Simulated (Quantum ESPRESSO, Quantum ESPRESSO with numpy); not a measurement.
## Germanium: pressure against V/V0, fitted and tested on a withheld row

System: Germanium, 2 Ge in the cell, space group Fd-3m. Cell as run: a = 4.072, b = 4.072, c = 4.072 Å, angles 60.0, 60.0, 60.0°, 2 atoms. From the study “Germanium: band edges against volume”.

Method: DFT PBE, scalar-relativistic, plane waves, PseudoDojo norm-conserving pseudopotentials, table sr-pbe-0.4.1-standard (Quantum ESPRESSO 7.5). Settings shared by all rows: cutoff 78 Ry, 10×10×10 k-mesh. Semilocal functionals usually give gaps that are too small, and light masses that are too light along with them. Spin–orbit coupling is left out, which can shift and split bands of the heavier elements.

Symmetry fixes shape and sites; hole masses are thermal values and scatter by a few per cent.

Computed values, one withheld:

| V/V0 | pressure (GPa) |
| --- | --- |
| 0.88 | 10.47 |
| 0.91 | ? |
| 0.94 | 4.36 |
| 0.96 | 2.81 |
| 0.98 | 1.38 |
| 1 | 0.10 |
| 1.02 | -1.00 |
| 1.04 | -2.01 |
| 1.06 | -2.92 |

Q: What pressure should the row at V/V0 = 0.91 hold? Fit a suitable law to the other rows.

**Law.** The bulk modulus is B = −dP/d ln V, and it changes with volume, so the pressure is fitted as a parabola in u = ln(V/0.98). In symbols, P = c0 + c1 u + c2 u², with pressure in GPa.

**Fit.** Least squares on 8 rows gives c0 = 1.3648, c1 = -66.8018 and c2 = 163.277.

| V/V0 | u | computed | fit | computed − fit |
| --- | --- | --- | --- | --- |
| 0.88 | -0.10763 | 10.47 | 10.446 | 0.024 |
| 0.94 | -0.041673 | 4.36 | 4.432 | -0.072 |
| 0.96 | -0.020619 | 2.81 | 2.812 | -0.002 |
| 0.98 | 0 | 1.38 | 1.365 | 0.015 |
| 1 | 0.020203 | 0.10 | 0.082 | 0.018 |
| 1.02 | 0.040005 | -1.00 | -1.046 | 0.046 |
| 1.04 | 0.059423 | -2.01 | -2.028 | 0.018 |
| 1.06 | 0.078472 | -2.92 | -2.872 | -0.048 |

At V = 0.98, where u = 0, the slope gives B = −dP/d ln V = 66.8 GPa. The fit crosses zero pressure at u = 0.0216, V = 1.001.

**Prediction.** At V/V0 = 0.91, u = -0.074108, so the law predicts 7.212 GPa. The computed value is 7.15 GPa, 0.062 below the prediction (0.9 % of it). The row lies between fitted rows, so this is an interpolation. The miss is 1.7 times the rms residual of the fit, 0.037.

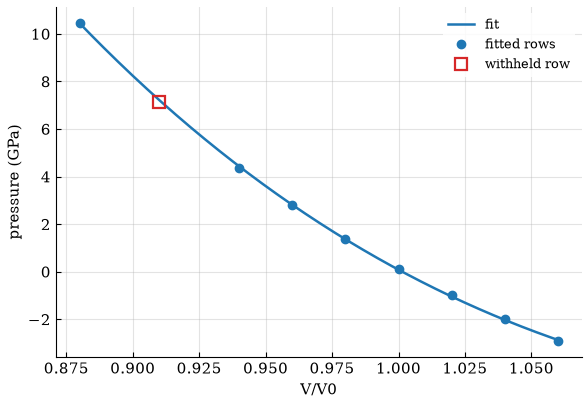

The rows, the fitted law and the withheld row.

Measured cost of this study's runs, whether or not they are used above (Quantum ESPRESSO's pw.x, PBE, Ge, 2 atoms, cutoff 78 Ry), all on 4 MPI ranks of Arm Neoverse V2, shared host:

| run | k-mesh | dense mesh | runs | wall time |
| --- | --- | --- | --- | --- |
| SCF | 6×6×6 | – | 1 | 3.7 s |
| cell relaxation | 10×10×10 | – | 1 | 68 s |
| SCF | 10×10×10 | – | 10 | 11 to 14 s each |
| states at fixed density | 14×14×14 | 14×14×14 | 8 | 17 to 18 s each |
| bands at fixed density | – | – | 16 | 4.1 to 37 s each |
| states at fixed density | 16×16×16 | 16×16×16 | 1 | 23 s |

Each time is that of one step. Some steps read the files of earlier runs, which need not all be listed here.

[Hosts, paths, dates, database ids (printed as entryN), source tags and the programs' standing remarks are cut or masked in the printed files.]
